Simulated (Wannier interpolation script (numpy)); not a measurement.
# Anomalous Hall conductivity of FeCo from two sets of Wannier functions

FeCo in the cubic space group Pm3̄m, with a = 2.857 Å. One run (PBEsol with spin–orbit coupling in the unnamed code) was turned into two sets of Wannier functions: one by projecting on atomic orbitals, one whose spread was then minimised. The physics shouldn't depend on this choice, so the difference hints at the error of the interpolation and of the sums, which run over 110 × 110 × 110 and 75 × 75 × 75 points. Counted along the magnetisation, which points along a cube edge, with Fermi occupations at 300 K.

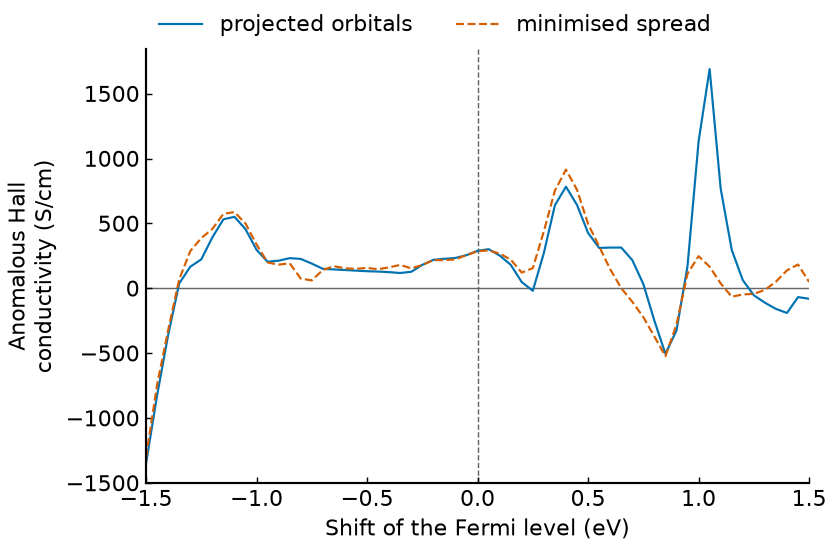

At the Fermi level the anomalous Hall conductivity is 289 with the projected orbitals and 286 S/cm with the minimised spread. Over the range shown the curves lie at most 1520 S/cm apart, at +1.05 eV, or 90 % of the largest value. What impurities add to the effect isn't part of this sum.

Unless a measurement is named, the values are calculated.

Run times and hardware (Wannier interpolation script, PBEsol, spin-orbit, FeCo, 2 atoms, k-mesh 5×5×5, cutoff 1040 eV), all on 4 threads of Intel Xeon at 2.50GHz (Skylake/Cascade Lake), shared host:

| run | wall time |
| --- | --- |
| sums over meshes up to 110×110×110 | 14 min |
| sums over meshes up to 35×35×35 | 1.9 min |

Each time is that of one step. Some steps read the files of earlier runs, which need not all be listed here.
